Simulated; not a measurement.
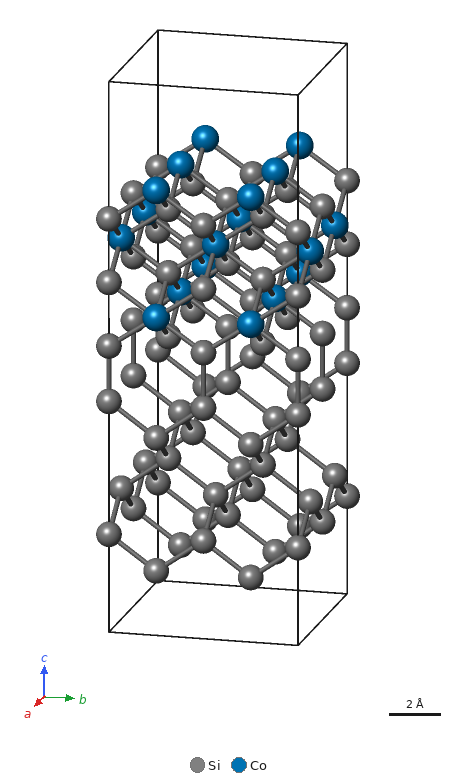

Fig. 1: The structure as given in the input (ball-and-stick view of the 2 × 2 repeat of the cell, with the vacuum cut short, seen slightly off an axis).

**CoSi₄: geometry relaxation (part 1 of 3)**

The run: geometry relaxation of CoSi₄ (interface cell, 15 atoms in the cell). Method and program: DFT PBE, scalar-relativistic, plane waves, PAW, no spin polarisation.

The structure derives from an entry of the Crystallography Open Database. It belongs to a series of runs on one base structure; here: film shifted by (0, 0) in the plane.

**The input**
```yaml
crystal:
  lattice:
    - [3.8677060746, 0.0, 0.0]
    - [0.0, 3.8677060746, 0.0]
    - [0.0, 0.0, 30.6575878124]
  atoms:
    - { symbol: Si, position: [0.0, 0.5, 0.2446376423] }
    - { symbol: Si, position: [0.0, 0.0, 0.2892413014] }
    - { symbol: Si, position: [0.5, 0.0, 0.3338449605] }
    - { symbol: Si, position: [0.5, 0.5, 0.3784486197] }
    - { symbol: Si, position: [0.0, 0.5, 0.4230522788] }
    - { symbol: Si, position: [0.0, 0.0, 0.4676559379] }
    - { symbol: Si, position: [0.0, 0.0, 0.5420257812] }
    - { symbol: Si, position: [0.4997081779, 0.5002918221, 0.5420257812] }
    - { symbol: Co, position: [0.9997324404, 0.5000242625, 0.5846930965] }
    - { symbol: Si, position: [0.4997567029, 0.4997567029, 0.6273604118] }
    - { symbol: Si, position: [0.9994648807, 4.8525e-05, 0.6273604118] }
    - { symbol: Co, position: [0.4994891432, 0.9997809653, 0.6700277271] }
    - { symbol: Si, position: [0.9995134057, 0.9995134057, 0.7126950424] }
    - { symbol: Si, position: [0.4992215836, 0.4998052278, 0.7126950424] }
    - { symbol: Co, position: [0.9992458461, 0.4995376682, 0.7553623577] }
basis:
  ecutwfc: 420
kpoints:
  mp_grid: { grid: [9, 9, 1] }
hamiltonian:
  xc: pbe
scf:
  occupations: { method: gaussian, width: 0.1 }
output:
  forces: true
  eigenvalues: true
  populations: true
  write_density: true
  write_potential: true
  elf: true
  volumetric_format: npy
relax:
  adjacent_minimum: "off"
  f_tol: 0.03
  max_steps: 70
efield:
  axis: 3
  dipole_correction: true
  ramp_width: 0.04
```

Command:
```bash
dft run input.yaml --threads 4 --pin off --max-ram 10240MiB --backend cpu --events-out ev --progress --plain --runs-dir out
```

**The program's output**
```
Engine: dft, x86_64-unknown-linux-gnu
Pseudopotentials: kind: paw
Pseudopotential: Si, paw, valence charge 4, recommended cutoff 420 eV (normal), Si.paw
Pseudopotential: Co, paw, valence charge 17, recommended cutoff 420 eV (normal), Co.paw
Functional definition: PBE
  parameter kappa = 0.804
  parameter beta = 0.06672455060314922
  exchange = pbe_x(kappa = kappa, mu = beta*pi^2/3)
  correlation = pbe_c(beta = beta)
Crystal: 15 atoms, lattice volume = 458.611 Å³
Basis set: ecut = 420 eV, 9047 PW (Γ), exchange–correlation on 54×54×432 points (8 copies of the dense FFT grid, shifted against one another)
Bands: 65, of which v1, the nominal top of the filled ones, is band 50 counted from 1 (49 counted from 0)
Symmetry: 1 space group operations
Space group: P1 (ITA 1), of the structure as read, at distance tolerance 7.7e-5 Å
k-points: 41 of 81 (time reversal used)
Non-local potential: Si, projectors of the file, l = 0: 2, l = 1: 2, l = 2: 2
Non-local potential: Co, projectors of the file, l = 0: 3, l = 1: 2, l = 2: 3, l = 3: 1
PAW form: soft (Blöchl's): semilocal exchange-correlation on the pseudo side does not see the compensation charge
PAW one-centre angular grid: Si, 110 points (default); XC on 64 Gauss nodes
PAW one-centre angular grid: Co, 590 points (default); XC on 64 Gauss nodes
Initial density: superposition of atomic densities (neutral atoms: chi_scale 0, normalization atom), corrected by the library's trained network
Initial wavefunctions: pseudopotential atomic-orbital guess
Functional: x = pbe(κ = 0.804, μ = 0.2195149727645171), c = pbe(β = 0.06672455060314922)
SCF iter   1: F=—  HF=-23006.149998 eV  |F-HF|=—  |Δ(HF+E_count)|=         —  Δρ=8.07e-3  dr2=7.02e0  ethr=1.77e-3  p=0.099 e·Å  D=3.90e-2 V/Å  ΔV_dip=-1.19 eV  dr2_dipole=4.79e0  V_vac-E_F(+/−)=3.90/5.10 eV  ⟨swp⟩=10.4  Hψ=15118  notcnv=0  defer=24
efield: sawtooth ramp at fractional position 0.9800 (placed from the atoms, in the widest stretch of the axis that holds none; the zero of the levels goes with the place), width 0.0400; the density the first Hamiltonian is built on has a dipole p = 0.099 e·Å; the dipole correction subtracts the counter field D = 3.90e-2 V/Å, which shifts the + side's vacuum level by -1.19 eV against the − side's; the planar-averaged density in the ramp window peaks in size at 3.3e-5 e/Å³
preconditioner: auto → LDOS  [metal: Δε(μ)=0.018 eV  Ē_g=6.469 eV  σ=0.100 eV  W_gap=0.10  n_scr=72 (ndim 8)  ℏωp=15.0 eV  f_vac=0.393  D(μ)=6.80/eV (n_scr^D=26)  β→1.0]
SCF iter   2: F=—  HF=-23006.091066 eV  |F-HF|=—  |Δ(HF+E_count)|=   5.89e-2  Δρ=6.77e-3  dr2=6.26e0  ethr=1.77e-3  p=0.171 e·Å  D=6.73e-2 V/Å  ΔV_dip=-2.06 eV  dr2_dipole=5.70e0  V_vac-E_F(+/−)=3.76/5.82 eV  ⟨swp⟩=1.8  Hψ=3140  notcnv=0  defer=227
SCF iter   3: F=—  HF=-23006.025027 eV  |F-HF|=—  |Δ(HF+E_count)|=   6.60e-2  Δρ=9.19e-4  dr2=1.25e-2  ethr=1.77e-3  p=0.143 e·Å  D=5.64e-2 V/Å  ΔV_dip=-1.73 eV  dr2_dipole=9.00e-4  V_vac-E_F(+/−)=3.83/5.55 eV  ⟨swp⟩=1.1  Hψ=2335  notcnv=0  defer=227
SCF iter   4: F=—  HF=-23006.027230 eV  |F-HF|=—  |Δ(HF+E_count)|=   2.20e-3  Δρ=7.19e-4  dr2=3.35e-3  ethr=1.27e-5  p=0.144 e·Å  D=5.69e-2 V/Å  ΔV_dip=-1.74 eV  dr2_dipole=1.62e-4  V_vac-E_F(+/−)=3.80/5.55 eV  ⟨swp⟩=2.1  Hψ=4295  notcnv=0  defer=178
SCF iter   5: F=—  HF=-23006.027472 eV  |F-HF|=—  |Δ(HF+E_count)|=   2.42e-4  Δρ=6.90e-4  dr2=1.91e-3  ethr=3.38e-6  p=0.144 e·Å  D=5.70e-2 V/Å  ΔV_dip=-1.75 eV  dr2_dipole=3.52e-5  V_vac-E_F(+/−)=3.80/5.55 eV  ⟨swp⟩=2.1  Hψ=3599  notcnv=0  defer=161
SCF iter   6: F=—  HF=-23006.027391 eV  |F-HF|=—  |Δ(HF+E_count)|=   8.08e-5  Δρ=3.79e-4  dr2=9.78e-4  ethr=1.93e-6  p=0.144 e·Å  D=5.70e-2 V/Å  ΔV_dip=-1.75 eV  dr2_dipole=9.69e-5  V_vac-E_F(+/−)=3.80/5.55 eV  ⟨swp⟩=2.0  Hψ=3228  notcnv=0  defer=161
SCF iter   7: F=—  HF=-23006.027369 eV  |F-HF|=—  |Δ(HF+E_count)|=   2.22e-5  Δρ=1.82e-4  dr2=4.41e-4  ethr=9.88e-7  p=0.144 e·Å  D=5.70e-2 V/Å  ΔV_dip=-1.75 eV  dr2_dipole=1.51e-4  V_vac-E_F(+/−)=3.80/5.55 eV  ⟨swp⟩=1.3  Hψ=2444  notcnv=0  defer=161
SCF iter   8: F=—  HF=-23006.027376 eV  |F-HF|=—  |Δ(HF+E_count)|=   7.04e-6  Δρ=6.55e-5  dr2=6.92e-5  ethr=4.45e-7  p=0.144 e·Å  D=5.69e-2 V/Å  ΔV_dip=-1.75 eV  dr2_dipole=2.10e-5  V_vac-E_F(+/−)=3.80/5.55 eV  ⟨swp⟩=1.6  Hψ=2748  notcnv=0  defer=161
SCF iter   9: F=-23006.027373 eV  HF=-23006.027380 eV  |F-HF|=6.93e-6  |Δ(HF+E_count)|=   3.84e-6  Δρ=2.01e-5  dr2=5.46e-6  ethr=2.27e-8  p=0.144 e·Å  D=5.69e-2 V/Å  ΔV_dip=-1.74 eV  dr2_dipole=2.31e-6  V_vac-E_F(+/−)=3.80/5.55 eV  ⟨swp⟩=27.1  Hψ=31367  notcnv=0
SCF 1 converged in 9 iterations: F = -23006.027373 eV  dr2 = 5.46e-6
  greatest PAW one-centre occupation: 1.001 electrons in one spin orbital (limit 2), on the Co atom at site 14 (counted from 0), in its partial waves of l = 1
relax step   1: F+E_penalty+E_count = -23006.02737296 eV  Δ(F+E_penalty+E_count) = +0.000e0 eV  max|allowed force component| = 1.075e0 eV/Å  Δτ_max = 0.0000 Å  (9 SCF iters, dr2 threshold 2.25e-5 eV, accepted)
Initial density: handed on by an earlier stage of this run
Initial wavefunctions: those handed on with the density
iter 1 solved again at ethr=6.57e-4 eV; its pass at ethr=3.10e-3 eV (dr2=6.51e-1 eV) is discarded
SCF iter   1: F=—  HF=-23006.147278 eV  |F-HF|=—  |Δ(HF+E_count)|=         —  Δρ=7.97e-3  dr2=6.00e-1  ethr=6.57e-4  p=0.144 e·Å  D=5.69e-2 V/Å  ΔV_dip=-1.74 eV  dr2_dipole=1.65e-1  V_vac-E_F(+/−)=3.79/5.54 eV  ⟨swp⟩=1.0  Hψ=8640  notcnv=0  defer=319
efield: sawtooth ramp at fractional position 0.9800 (handed on by an earlier solve), width 0.0400; the density the first Hamiltonian is built on has a dipole p = 0.144 e·Å; the dipole correction subtracts the counter field D = 5.69e-2 V/Å, which shifts the + side's vacuum level by -1.74 eV against the − side's; the planar-averaged density in the ramp window peaks in size at 2.2e-6 e/Å³
preconditioner: auto → LDOS  [metal: Δε(μ)=0.024 eV  Ē_g=6.536 eV  σ=0.100 eV  W_gap=0.13  n_scr=72 (ndim 8)  ℏωp=15.0 eV  f_vac=0.397  D(μ)=8.72/eV (n_scr^D=54)  β→1.0]
SCF iter   2: F=—  HF=-23006.136135 eV  |F-HF|=—  |Δ(HF+E_count)|=   1.11e-2  Δρ=7.04e-3  dr2=3.26e-1  ethr=6.06e-4  p=0.150 e·Å  D=5.94e-2 V/Å  ΔV_dip=-1.82 eV  dr2_dipole=2.99e-2  V_vac-E_F(+/−)=3.73/5.55 eV  ⟨swp⟩=2.3  Hψ=3523  notcnv=0  defer=319
SCF iter   3: F=—  HF=-23006.119483 eV  |F-HF|=—  |Δ(HF+E_count)|=   1.67e-2  Δρ=3.50e-3  dr2=5.32e-2  ethr=3.29e-4  p=0.144 e·Å  D=5.68e-2 V/Å  ΔV_dip=-1.74 eV  dr2_dipole=8.97e-3  V_vac-E_F(+/−)=3.82/5.56 eV  ⟨swp⟩=2.0  Hψ=3512  notcnv=0  defer=319
SCF iter   4: F=—  HF=-23006.119834 eV  |F-HF|=—  |Δ(HF+E_count)|=   3.51e-4  Δρ=2.83e-3  dr2=2.61e-2  ethr=5.37e-5  p=0.141 e·Å  D=5.57e-2 V/Å  ΔV_dip=-1.71 eV  dr2_dipole=7.76e-5  V_vac-E_F(+/−)=3.85/5.56 eV  ⟨swp⟩=2.0  Hψ=4047  notcnv=0  defer=320
SCF iter   5: F=—  HF=-23006.119012 eV  |F-HF|=—  |Δ(HF+E_count)|=   8.22e-4  Δρ=1.52e-3  dr2=8.01e-3  ethr=2.64e-5  p=0.140 e·Å  D=5.54e-2 V/Å  ΔV_dip=-1.70 eV  dr2_dipole=7.66e-4  V_vac-E_F(+/−)=3.86/5.56 eV  ⟨swp⟩=1.4  Hψ=2656  notcnv=0  defer=320
SCF iter   6: F=—  HF=-23006.118999 eV  |F-HF|=—  |Δ(HF+E_count)|=   1.32e-5  Δρ=5.13e-4  dr2=1.10e-3  ethr=8.09e-6  p=0.140 e·Å  D=5.54e-2 V/Å  ΔV_dip=-1.70 eV  dr2_dipole=2.55e-4  V_vac-E_F(+/−)=3.86/5.56 eV  ⟨swp⟩=2.1  Hψ=3022  notcnv=0  defer=320
SCF iter   7: F=—  HF=-23006.119130 eV  |F-HF|=—  |Δ(HF+E_count)|=   1.32e-4  Δρ=6.89e-5  dr2=7.70e-5  ethr=1.11e-6  p=0.139 e·Å  D=5.50e-2 V/Å  ΔV_dip=-1.69 eV  dr2_dipole=2.29e-6  V_vac-E_F(+/−)=3.87/5.55 eV  ⟨swp⟩=1.9  Hψ=3033  notcnv=0  defer=320
SCF iter   8: F=-23006.119104 eV  HF=-23006.119138 eV  |F-HF|=3.38e-5  |Δ(HF+E_count)|=   7.42e-6  Δρ=8.26e-5  dr2=3.48e-5  ethr=7.30e-8  p=0.139 e·Å  D=5.48e-2 V/Å  ΔV_dip=-1.68 eV  dr2_dipole=9.74e-7  V_vac-E_F(+/−)=3.87/5.55 eV  ⟨swp⟩=25.2  Hψ=32535  notcnv=0
SCF 2 converged in 8 iterations: F = -23006.119104 eV  dr2 = 3.48e-5
relax step   2: F+E_penalty+E_count = -23006.11910416 eV  Δ(F+E_penalty+E_count) = -9.173e-2 eV  max|allowed force component| = 5.041e-1 eV/Å  Δτ_max = 0.0764 Å  (8 SCF iters, dr2 threshold 7.22e-5 eV, accepted)
[... from here on the SCF iterations and repeated set-up lines of each step are left out, up to the last step ...]
SCF 3 converged in 7 iterations: F = -23006.148196 eV  dr2 = 5.62e-6
relax step   3: F+E_penalty+E_count = -23006.14819647 eV  Δ(F+E_penalty+E_count) = -2.909e-2 eV  max|allowed force component| = 1.736e-1 eV/Å  Δτ_max = 0.0472 Å  (7 SCF iters, dr2 threshold 1.59e-5 eV, accepted)
SCF 4 converged in 6 iterations: F = -23006.151421 eV  dr2 = 2.85e-6
relax step   4: F+E_penalty+E_count = -23006.15142076 eV  Δ(F+E_penalty+E_count) = -3.224e-3 eV  max|allowed force component| = 2.905e-2 eV/Å  Δτ_max = 0.0129 Å  (6 SCF iters, dr2 threshold 3.58e-6 eV, accepted)
SCF 5 converged in 5 iterations: F = -23006.151423 eV  dr2 = 1.90e-8
relax step   5: F+E_penalty+E_count = -23006.15142316 eV  Δ(F+E_penalty+E_count) = -2.407e-6 eV  max|allowed force component| = 2.889e-2 eV/Å  Δτ_max = 0.0000 Å  (5 SCF iters, accepted)
SCF 6 converged in 8 iterations: F = -23006.151709 eV  dr2 = 1.41e-8
relax step   6: F+E_penalty+E_count = -23006.15170914 eV  Δ(F+E_penalty+E_count) = -2.860e-4 eV  max|allowed force component| = 3.117e-2 eV/Å  Δτ_max = 0.0282 Å  (8 SCF iters, accepted)
SCF 7 converged in 8 iterations: F = -23006.154345 eV  dr2 = 1.87e-7
relax step   7: F+E_penalty+E_count = -23006.15434508 eV  Δ(F+E_penalty+E_count) = -2.636e-3 eV  max|allowed force component| = 5.261e-2 eV/Å  Δτ_max = 0.0424 Å  (8 SCF iters, dr2 threshold 9.61e-7 eV, accepted)
SCF 8 converged in 6 iterations: F = -23006.156932 eV  dr2 = 1.61e-6
relax step   8: F+E_penalty+E_count = -23006.15693191 eV  Δ(F+E_penalty+E_count) = -2.587e-3 eV  max|allowed force component| = 6.221e-2 eV/Å  Δτ_max = 0.0233 Å  (6 SCF iters, dr2 threshold 2.77e-6 eV, accepted)
SCF 9 converged in 6 iterations: F = -23006.161035 eV  dr2 = 2.50e-6
relax step   9: F+E_penalty+E_count = -23006.16103521 eV  Δ(F+E_penalty+E_count) = -4.103e-3 eV  max|allowed force component| = 8.274e-2 eV/Å  Δτ_max = 0.0274 Å  (6 SCF iters, dr2 threshold 3.87e-6 eV, accepted)
SCF 10 converged in 6 iterations: F = -23006.168238 eV  dr2 = 5.97e-6
relax step  10: F+E_penalty+E_count = -23006.16823825 eV  Δ(F+E_penalty+E_count) = -7.203e-3 eV  max|allowed force component| = 1.082e-1 eV/Å  Δτ_max = 0.0345 Å  (6 SCF iters, dr2 threshold 6.85e-6 eV, accepted)
SCF 11 converged in 7 iterations: F = -23006.180941 eV  dr2 = 2.93e-6
relax step  11: F+E_penalty+E_count = -23006.18094148 eV  Δ(F+E_penalty+E_count) = -1.270e-2 eV  max|allowed force component| = 1.399e-1 eV/Å  Δτ_max = 0.0440 Å  (7 SCF iters, dr2 threshold 1.17e-5 eV, accepted)
SCF 12 converged in 7 iterations: F = -23006.270203 eV  dr2 = 4.51e-6
relax step  12: F+E_penalty+E_count = -23006.27020316 eV  Δ(F+E_penalty+E_count) = -8.926e-2 eV  max|allowed force component| = 3.139e-1 eV/Å  Δτ_max = 0.1935 Å  (7 SCF iters, dr2 threshold 1.96e-5 eV, accepted)
SCF 13 converged in 7 iterations: F = -23006.342610 eV  dr2 = 1.12e-5
relax step  13: F+E_penalty+E_count = -23006.34260953 eV  Δ(F+E_penalty+E_count) = -7.241e-2 eV  max|allowed force component| = 3.323e-1 eV/Å  Δτ_max = 0.1242 Å  (7 SCF iters, dr2 threshold 9.86e-5 eV, accepted)
SCF 14 converged in 7 iterations: F = -23006.443180 eV  dr2 = 2.43e-5
relax step  14: F+E_penalty+E_count = -23006.44318036 eV  Δ(F+E_penalty+E_count) = -1.006e-1 eV  max|allowed force component| = 4.292e-1 eV/Å  Δτ_max = 0.1265 Å  (7 SCF iters, dr2 threshold 1.00e-4 eV, accepted)
SCF 15 converged in 7 iterations: F = -23006.597642 eV  dr2 = 4.81e-5
relax step  15: F+E_penalty+E_count = -23006.59764248 eV  Δ(F+E_penalty+E_count) = -1.545e-1 eV  max|allowed force component| = 5.567e-1 eV/Å  Δτ_max = 0.1639 Å  (7 SCF iters, dr2 threshold 1.00e-4 eV, accepted)
SCF 16 converged in 7 iterations: F = -23006.739362 eV  dr2 = 2.83e-5
relax step  16: F+E_penalty+E_count = -23006.73936219 eV  Δ(F+E_penalty+E_count) = -1.417e-1 eV  max|allowed force component| = 4.030e-1 eV/Å  Δτ_max = 0.1449 Å  (7 SCF iters, dr2 threshold 1.00e-4 eV, accepted)
SCF 17 converged in 7 iterations: F = -23006.828969 eV  dr2 = 4.34e-5
relax step  17: F+E_penalty+E_count = -23006.82896866 eV  Δ(F+E_penalty+E_count) = -8.961e-2 eV  max|allowed force component| = 2.186e-1 eV/Å  Δτ_max = 0.1947 Å  (7 SCF iters, dr2 threshold 8.51e-5 eV, accepted)
SCF 18 converged in 8 iterations: F = -23006.846847 eV  dr2 = 3.73e-6
relax step  18: F+E_penalty+E_count = -23006.84684711 eV  Δ(F+E_penalty+E_count) = -1.788e-2 eV  max|allowed force component| = 2.656e-1 eV/Å  Δτ_max = 0.1949 Å  (8 SCF iters, dr2 threshold 1.41e-5 eV, accepted)
SCF 19 converged in 6 iterations: F = -23006.863156 eV  dr2 = 6.78e-6
relax step  19: F+E_penalty+E_count = -23006.86315587 eV  Δ(F+E_penalty+E_count) = -1.631e-2 eV  max|allowed force component| = 9.937e-2 eV/Å  Δτ_max = 0.0589 Å  (6 SCF iters, dr2 threshold 2.08e-5 eV, accepted)
SCF 20 converged in 9 iterations: F = -23006.847402 eV  dr2 = 5.17e-7
relax step  20: F+E_penalty+E_count = -23006.84740216 eV  Δ(F+E_penalty+E_count) = +1.575e-2 eV  max|allowed force component| = 3.411e-1 eV/Å  Δτ_max = 0.2000 Å  (9 SCF iters, dr2 threshold 1.38e-6 eV, rejected (line search))
SCF 21 converged in 10 iterations: F = -23006.869870 eV  dr2 = 6.74e-8
```

Time and hardware: the PBE relaxation behind this (15 atoms in its input) took 16 min of wall time on 4 threads of Intel Xeon at 2.7 GHz, with a peak memory of 1.5 GiB. The host was shared, and the program was a development build.
